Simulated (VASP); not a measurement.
## Run report: C, single-point calculation

System: C (P6₃/mmc, 4 atoms in the cell).
Method: Kohn-Sham DFT of a periodic cell, r2SCAN, VASP PAW PBE potentials, recommended, no spin polarisation (VASP 6.6.1).

The structure derives from an entry of the Crystallography Open Database. It belongs to a series of runs on one base structure; here: volume 5.655 Å³/atom.

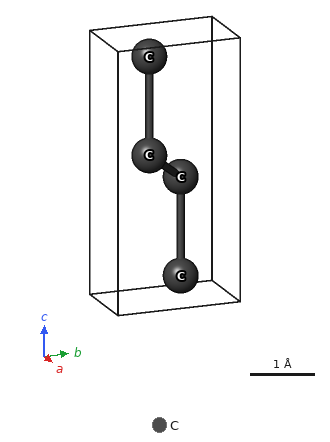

The structure (ball-and-stick view of the cell of the calculation, seen slightly off an axis).

### INCAR
```
ALGO     = Normal         # electronic algorithm
EDIFF    = 1E-6           # SCF threshold, eV
ENCUT    = 520            # plane-wave cutoff, eV
ISIF     = 2              # what is computed and relaxed
ISMEAR   = 0              # smearing method
LASPH    = True           # aspherical terms in the spheres
LCHARG   = False          # write CHGCAR
LMIXTAU  = True         
LREAL    = False          # projectors in reciprocal space
LWAVE    = False          # write WAVECAR
METAGGA  = R2SCAN         # meta-GGA
NBANDS   = 16             # bands
NELM     = 60             # most SCF steps
PREC     = Accurate       # precision mode
SIGMA    = 0.05           # smearing width, eV
```

### KPOINTS
```
k-points
0
Gamma
  10 10 6
```

### POSCAR
```
C
1.0
    2.5032151424      0.0000000000      0.0000000000
   -1.2516075712      2.1678479044      0.0000000000
    0.0000000000      0.0000000000      4.1684906271
C
4
Direct
    0.3333333333      0.6666666667      0.0627511116
    0.6666666667      0.3333333333      0.5627511116
    0.3333333333      0.6666666667      0.4372488884
    0.6666666667      0.3333333333      0.9372488884
```

Run on 1 thread of Intel Xeon @ 2.50GHz (Skylake/Cascade Lake), 96 GiB of memory available, shared host.

Run as:
```bash
cat potpaw_PBE.64/C/POTCAR > POTCAR
mpirun -np 1 vasp_std > vasp.out
```

### OSZICAR
```
N       E                     dE             d eps       ncg     rms          rms(c)
DAV:   1     0.160277084405E+02    0.16028E+02   -0.84795E+03  1792   0.100E+03
DAV:   2    -0.420704814205E+02   -0.58098E+02   -0.53376E+02  2520   0.194E+02
DAV:   3    -0.437992373277E+02   -0.17288E+01   -0.17231E+01  2192   0.282E+01
DAV:   4    -0.438053716604E+02   -0.61343E-02   -0.61334E-02  2232   0.207E+00
DAV:   5    -0.438054029860E+02   -0.31326E-04   -0.31323E-04  2184   0.127E-01    0.726E+00
DAV:   6    -0.388389457101E+02    0.49665E+01   -0.70236E-01  2144   0.610E+00    0.562E+00
DAV:   7    -0.380072591144E+02    0.83169E+00   -0.34698E-01  1904   0.567E+00    0.986E-01
DAV:   8    -0.387877364371E+02   -0.78048E+00   -0.51570E-01  2008   0.562E+00    0.105E+00
DAV:   9    -0.391053823816E+02   -0.31765E+00   -0.74130E-02  1952   0.235E+00    0.711E-01
DAV:  10    -0.392000321316E+02   -0.94650E-01   -0.18144E-02  1800   0.135E+00    0.248E-01
DAV:  11    -0.391977790902E+02    0.22530E-02   -0.19782E-03  2056   0.466E-01    0.124E-01
DAV:  12    -0.392043623942E+02   -0.65833E-02   -0.20131E-03  1928   0.454E-01    0.442E-02
DAV:  13    -0.392044667377E+02   -0.10434E-03   -0.66012E-05  2256   0.749E-02    0.162E-02
DAV:  14    -0.392045146905E+02   -0.47953E-04   -0.54431E-06  2056   0.247E-02    0.143E-02
DAV:  15    -0.392045289047E+02   -0.14214E-04   -0.88384E-07  1456   0.103E-02    0.332E-03
DAV:  16    -0.392045352198E+02   -0.63152E-05   -0.25388E-06  1968   0.142E-02    0.311E-03
DAV:  17    -0.392045347714E+02    0.44848E-06   -0.79888E-08  1000   0.265E-03
   1 F= -.39204535E+02 E0= -.39204535E+02  d E =-.584415E-24
```

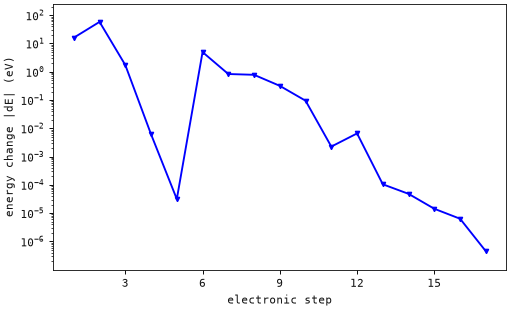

Convergence of the self-consistent field: energy change |dE| against the electronic step. It takes 17 electronic steps. The density is held fixed in the first few steps, and dE rises again when its update begins.

### Parts of OUTCAR
```
EDIFF = 1E-6
   ENCUT = 520
   ISIF = 2
   ISMEAR = 0
   LASPH = True
   LREAL = False
   METAGGA = R2SCAN
   NELM = 60
   PREC = Accurate

 ion  position               nearest neighbor table
   1  0.333  0.667  0.063-   4 1.54   4 1.54   4 1.54   3 1.56
   2  0.667  0.333  0.563-   3 1.54   3 1.54   3 1.54   4 1.56
   3  0.333  0.667  0.437-   2 1.54   2 1.54   2 1.54   1 1.56
   4  0.667  0.333  0.937-   1 1.54   1 1.54   1 1.54   2 1.56

  LATTYP: Found a hexagonal cell.
 ALAT       =     2.5032151424
 C/A-ratio  =     1.6652546385

  Lattice vectors:

 A1 = (   2.5032151424,   0.0000000000,   0.0000000000)
 A2 = (  -1.2516075712,   2.1678479044,   0.0000000000)
 A3 = (   0.0000000000,   0.0000000000,   4.1684906271)

Analysis of symmetry for initial positions (statically):
=====================================================================
 Subroutine PRICEL returns:
 Original cell was already a primitive cell.

 Routine SETGRP: Setting up the symmetry group for a
 hexagonal supercell.

 Subroutine GETGRP returns: Found 24 space group operations
 (whereof 12 operations were pure point group operations)
 out of a pool of 24 trial point group operations.

The static configuration has the point symmetry D_3d.
 The point group associated with its full space group is D_6h.

Analysis of symmetry for dynamics (positions and initial velocities):
=====================================================================
 Subroutine PRICEL returns:
 Original cell was already a primitive cell.

 Routine SETGRP: Setting up the symmetry group for a
 hexagonal supercell.

 Subroutine GETGRP returns: Found 24 space group operations
 (whereof 12 operations were pure point group operations)
 out of a pool of 24 trial point group operations.

The dynamic configuration has the point symmetry D_3d.
 The point group associated with its full space group is D_6h.

 Subroutine INISYM returns: Found 24 space group operations
 (whereof 12 operations are pure point group operations),
 and found     1 'primitive' translations

----------------------------------------------------------------------------------------

                                     Primitive cell

  volume of cell :      22.6207

  direct lattice vectors                    reciprocal lattice vectors
     2.503215142  0.000000000  0.000000000     0.399486238  0.230643487  0.000000000
    -1.251607571  2.167847904  0.000000000     0.000000000  0.461286974  0.000000000
     0.000000000  0.000000000  4.168490627     0.000000000  0.000000000  0.239894986

  length of vectors
     2.503215142  2.503215142  4.168490627     0.461286974  0.461286974  0.239894986

  position of ions in fractional coordinates (direct lattice)
     0.333333333  0.666666667  0.062751112
     0.666666667  0.333333333  0.562751112
     0.333333333  0.666666667  0.437248888
     0.666666667  0.333333333  0.937248888

  ion indices of the primitive-cell ions
   primitive index   ion index
                 1           1
                 2           2
                 3           3
                 4           4

----------------------------------------------------------------------------------------

 KPOINTS: k-points

Automatic generation of k-mesh.
 Grid dimensions read from file:
 generate k-points for:   10   10    6

 Generating k-lattice:

  Cartesian coordinates                     Fractional coordinates (reciprocal lattice)
     0.039948624  0.023064349  0.000000000     0.100000000  0.000000000  0.000000000
     0.000000000  0.046128697  0.000000000     0.000000000  0.100000000  0.000000000
     0.000000000  0.000000000  0.039982498     0.000000000  0.000000000  0.166666667

  Length of vectors
     0.046128697  0.046128697  0.039982498

  Shift w.r.t. Gamma in fractional coordinates (k-lattice)
     0.000000000  0.000000000  0.000000000

 Subroutine IBZKPT returns following result:
 ===========================================

 Found     56 irreducible k-points:

 Following reciprocal coordinates:
            Coordinates               Weight
  0.000000  0.000000  0.000000      1.000000
  0.100000 -0.000000  0.000000      6.000000
  0.200000 -0.000000  0.000000      6.000000
  0.300000  0.000000  0.000000      6.000000
  0.400000  0.000000  0.000000      6.000000
  0.500000  0.000000  0.000000      3.000000
  0.100000  0.100000  0.000000      6.000000
  0.200000  0.100000  0.000000     12.000000
  0.300000  0.100000  0.000000     12.000000
  0.400000  0.100000  0.000000     12.000000
  0.200000  0.200000  0.000000      6.000000
  0.300000  0.200000  0.000000     12.000000
  0.400000  0.200000  0.000000      6.000000
  0.300000  0.300000  0.000000      6.000000
  0.000000  0.000000  0.166667      2.000000
  0.100000 -0.000000  0.166667     12.000000
  0.200000 -0.000000  0.166667     12.000000
  0.300000  0.000000  0.166667     12.000000
  0.400000  0.000000  0.166667     12.000000
  0.500000  0.000000  0.166667      6.000000
  0.100000  0.100000  0.166667     12.000000
  0.200000  0.100000  0.166667     24.000000
  0.300000  0.100000  0.166667     24.000000
  0.400000  0.100000  0.166667     24.000000
 [... further k-points ...]
   k-points           NKPTS =     56   k-points in BZ     NKDIM =     56   number of bands    NBANDS=     16
   number of dos      NEDOS =    301   number of ions     NIONS =      4
   total plane-waves  NPLWV =  12800
   dimension x,y,z NGX =    20 NGY =   20 NGZ =   32
   dimension x,y,z NGXF=    40 NGYF=   40 NGZF=   64
   ions per type =               4
   NGX,Y,Z   is equivalent  to a cutoff of  13.28, 13.28, 12.76 a.u.
   NGXF,Y,Z  is equivalent  to a cutoff of  26.57, 26.57, 25.52 a.u.
 SYSTEM =  unknown system
   PREC   = accura    normal or accurate (medium, high low for compatibility)
   ISTART =      0    job   : 0-new  1-cont  2-samecut
   ICHARG =      2    charge: 1-file 2-atom 10-const
   ISPIN  =      1    spin polarized calculation?
   LNONCOLLINEAR =      F non collinear calculations
   LSORBIT =      F    spin-orbit coupling
   LASPH  =      T    aspherical Exc in radial PAW
   ENCUT  =  520.0 eV  38.22 Ry    6.18 a.u.   4.65  4.65  7.75*2*pi/ulx,y,z
   NELM   =     60;   NELMIN=  2; NELMDL= -5     # of ELM steps
   EDIFF  = 0.1E-05   stopping-criterion for ELM
   LREAL  =      F    real-space projection
   EDIFFG = 0.1E-04   stopping-criterion for IOM
   NSW    =      0    number of steps for IOM
   IBRION =     -1    ionic relax: 0-MD 1-quasi-New 2-CG
   NFREE  =      0    steps in history (QN), initial steepest desc. (CG)
   ISIF   =      2    stress and relaxation
   ISYM   =      2    0-nonsym 1-usesym 2-fastsym
   POTIM  = 0.5000    time-step for ionic-motion
   TEBEG  =    0.0;   TEEND  =   0.0 temperature during run
   PSTRESS=    0.0 pullay stress
   NELECT =      16.0000    total number of electrons
   NUPDOWN=      -1.0000    fix difference up-down
   EMIN   =  10.00;   EMAX   =-10.00  energy-range for DOS
   EFERMI =   0.00;   METHOD = LEGACY
   ISMEAR =     0;   SIGMA  =   0.05  broadening in eV -4-tet -1-fermi 0-gaus
   EFERMI_NEDOS =   21; number of points for ismear=-14 and -15
   IALGO  =     38    algorithm
   IMIX   =      4    mixing-type and parameters
     AMIX     =   0.40;   BMIX     =  1.00
     AMIX_MAG =   1.60;   BMIX_MAG =  1.00
  volume/ion in A,a.u.               =       5.66        38.16
  Fermi-wavevector in a.u.,A,eV,Ry     =   1.458634  2.756418 28.947919  2.127612
  Thomas-Fermi vector in A             =   2.575295
   LORBIT       =      0    0 simple, 1 ext, 2 COOP (PROOUT), +10 PAW based schemes
   METAGGA = R2SCAN    functional components
   LHFCALC =     F    Hartree Fock is set to
   AEXX    =    0.0000 exact exchange contribution
   IVDW    =     0    specifies the selected vdW correction
   LEPSILON=     F    determine dielectric tensor
   LRPA    =     F    only Hartree local field effects (RPA)
 non-spin polarized calculation
 Gauss-broadening in eV      SIGMA  =   0.05
  energy-cutoff  :      520.00
  volume of cell :       22.62
 maximum number of plane-waves:       622
 NGX is ok and might be reduce to    20
   NGX =  9   NGY =  9   NGZ = 15

 number of electron      16.0000000 magnetization

 Free energy of the ion-electron system (eV)
  ---------------------------------------------------
  ext. energy  EPLUGINS =         0.00000000
  ---------------------------------------------------
  free energy    TOTEN  =       -39.20453477 eV

  energy without entropy =      -39.20453477  energy(sigma->0) =      -39.20453477

 E-fermi :  10.4010     XC(G=0): -14.2675     alpha+bet :-17.7224

 val. band max:       10.0599030171   @ k =   0.0000   0.0000   0.0000
 cond. band min:      13.8366637689   @ k =   0.3000   0.3000   0.0000
 fundamental gap:      3.7767607518
 Fermi energy:        10.4009574968

 k-point     1 :       0.0000    0.0000    0.0000
  band No.  band energies     occupation
      1     -13.0024      2.00000
      2      -7.2547      2.00000
      3      -4.3378      2.00000
      4       6.7795      2.00000
      5       6.7795      2.00000
      6       9.5564      2.00000
      7      10.0599      2.00000
      8      10.0599      2.00000
      9      15.2509      0.00000
     10      15.2509      0.00000
     11      15.6429      0.00000
     12      18.5251      0.00000
     13      20.0854      0.00000
     14      20.0854      0.00000
     15      24.7183      0.00000
     16      28.9561      0.00000

 k-point     2 :       0.1000   -0.0000    0.0000
  band No.  band energies     occupation
      1     -12.7422      2.00000
      2      -7.0173      2.00000
      3      -4.1006      2.00000
      4       5.5014      2.00000
      5       6.2560      2.00000
      6       8.9597      2.00000
      7       9.1676      2.00000
      8       9.5873      2.00000
      9      15.3923      0.00000
     10      15.9317      0.00000
     11      16.0786      0.00000
     12      19.3592      0.00000
     13      20.2994      0.00000
     14      20.9202      0.00000
     15      25.0705      0.00000
     16      27.7956      0.00000

 k-point     3 :       0.2000   -0.0000    0.0000
  band No.  band energies     occupation
      1     -11.9662      2.00000
      2      -6.3085      2.00000
      3      -3.4202      2.00000
      4       2.7440      2.00000
      5       5.1692      2.00000
      6       6.5561      2.00000
      7       8.1104      2.00000
      8       8.5798      2.00000
      9      15.3429      0.00000
     10      16.8975      0.00000
     11      17.2852      0.00000
     12      20.6138      0.00000
     13      20.8142      0.00000
     14      22.9223      0.00000
     15      25.5288      0.00000
     16      26.1035      0.00000

 k-point     4 :       0.3000    0.0000    0.0000
  band No.  band energies     occupation
      1     -10.6935      2.00000
      2      -5.1423      2.00000
      3      -2.5473      2.00000
      4      -0.1168      2.00000
      5       3.8134      2.00000
      6       4.1379      2.00000
      7       6.5524      2.00000
      8       7.6033      2.00000
      9      15.1140      0.00000
     10      17.7876      0.00000
     11      18.2958      0.00000
     12      20.1900      0.00000
     13      20.8121      0.00000
     14      25.2225      0.00000
     15      25.9137      0.00000
     16      26.5742      0.00000

 k-point     5 :       0.4000    0.0000    0.0000
  band No.  band energies     occupation
      1      -8.9905      2.00000
      2      -3.7628      2.00000
      3      -3.5652      2.00000
      4      -0.4504      2.00000
      5       1.1816      2.00000
      6       3.4484      2.00000
      7       4.8160      2.00000
      8       6.9435      2.00000
      9      14.8798      0.00000
     10      18.5625      0.00000
     11      18.6949      0.00000
     12      19.0457      0.00000
     13      21.1238      0.00000
     14      24.4335      0.00000
     15      27.0257      0.00000
     16      28.8772      0.00000

 [... the levels of 18 k-points are left out ...]

 k-point    24 :       0.4000    0.1000    0.1667
  band No.  band energies     occupation
      1      -7.7171      2.00000
      2      -4.6741      2.00000
      3      -3.3866      2.00000
      4      -0.5738      2.00000
      5       1.3038      2.00000
      6       2.5557      2.00000
      7       4.6494      2.00000
      8       5.6372      2.00000
      9      16.1772      0.00000
     10      16.8969      0.00000
     11      18.9165      0.00000
     12      20.0160      0.00000
     13      22.0572      0.00000
     14      23.4363      0.00000
     15      26.7576      0.00000
     16      29.1120      0.00000

 [... further k-points ...]

------------------------ aborting loop because EDIFF is reached ----------------------------------------

  FORCE on cell =-STRESS in cart. coord.  units (eV):
  Direction    XX          YY          ZZ          XY          YZ          ZX
  --------------------------------------------------------------------------------------
  -------------------------------------------------------------------------------------
  Total        0.1587428      0.1587428      0.1680174      0.0000000     -0.0000000      0.0000000
  in kB       11.2434315     11.2434315     11.9003287      0.0000000     -0.0000000      0.0000000
  external PRESSURE =      11.4623972 kB  Pullay stress =       0.0000000 kB

 VOLUME and BASIS-vectors are now :
 -----------------------------------------------------------------------------
  energy-cutoff  :      520.00
  volume of cell :       22.62
      direct lattice vectors                 reciprocal lattice vectors
     2.503215142  0.000000000  0.000000000     0.399486238  0.230643487  0.000000000
    -1.251607571  2.167847904  0.000000000     0.000000000  0.461286974  0.000000000
     0.000000000  0.000000000  4.168490627     0.000000000  0.000000000  0.239894986

 POSITION                                       TOTAL-FORCE (eV/Angst)
 -----------------------------------------------------------------------------------
     -0.00000      1.44523      0.26158         0.000000     -0.000000      0.003614
      1.25161      0.72262      2.34582        -0.000000     -0.000000      0.003614
     -0.00000      1.44523      1.82267        -0.000000      0.000000     -0.003614
      1.25161      0.72262      3.90691         0.000000      0.000000     -0.003614
 -----------------------------------------------------------------------------------
    total drift:                               -0.000000      0.000000      0.000000

  FREE ENERGIE OF THE ION-ELECTRON SYSTEM (eV)
  ---------------------------------------------------
  free  energy   TOTEN  =       -39.2045347714 eV

  energy  without entropy=      -39.2045347714  energy(sigma->0) =      -39.20453477
```

### CONTCAR
```
C
   1.00000000000000
     2.5032151424000002    0.0000000000000000    0.0000000000000000
    -1.2516075712000001    2.1678479043999999    0.0000000000000000
     0.0000000000000000    0.0000000000000000    4.1684906270999997
  C
     4
Direct
     0.3333333332999970    0.6666666667000030    0.0627511116000008
     0.6666666667000030    0.3333333332999970    0.5627511116000008
     0.3333333332999970    0.6666666667000030    0.4372488883999992
     0.6666666667000030    0.3333333332999970    0.9372488883999992

  0.00000000E+00  0.00000000E+00  0.00000000E+00
  0.00000000E+00  0.00000000E+00  0.00000000E+00
  0.00000000E+00  0.00000000E+00  0.00000000E+00
  0.00000000E+00  0.00000000E+00  0.00000000E+00
```

### Summary

- outcome: converged
- space group (tolerance 0.01 Å): P6₃/mmc (194)
- electrons treated: 16
- free energy: −39.2045 eV
- Fermi energy: 10.401 eV
- gap on the k-point mesh: 3.78 eV
- pressure: 1.15 GPa
- largest force (length of the vector): 0.004 eV/Å
- wall time: 93 s
- peak memory: 0.14 GiB
